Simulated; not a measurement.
# Where the states of C₃N₄ lie

C₃N₄ (space group R3m, No. 160); a = 4.784 Å and c = 10.707 Å. Calculated with the r²SCAN functional (a plane-wave cutoff of 500 eV and 8 × 8 × 8 k-points); the density of states was taken on 10 × 10 × 10 k-points. Zero is the top of the valence band.

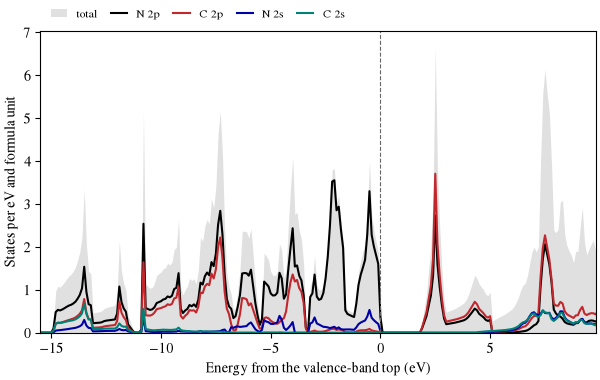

At the top of the valence band, within 1 eV of its edge, the states are mainly N 2p (83 %) with N 2s (13 %). A gap of 1.8 eV follows; the lowest empty states (up to 1.5 eV above the edge) are a mix of C 2p (55 %) and N 2p (42 %). The highest peak of filled states in the plot, at about −7.3 eV, is a mix of N 2p (55 %) and C 2p (43 %).

r²SCAN as a rule gives too small a gap. The structure is taken as given: this run doesn't tell whether it is the form that the compound takes at room conditions.

Measured cost: 15 s on 2 threads of Intel Xeon 6975P-C (Granite Rapids), shared host (SCF, fields at the nuclei and DOS, r2SCAN, C3N4, 7 atoms, k-mesh 8×8×8, cutoff 500 eV, dense mesh 10×10×10).
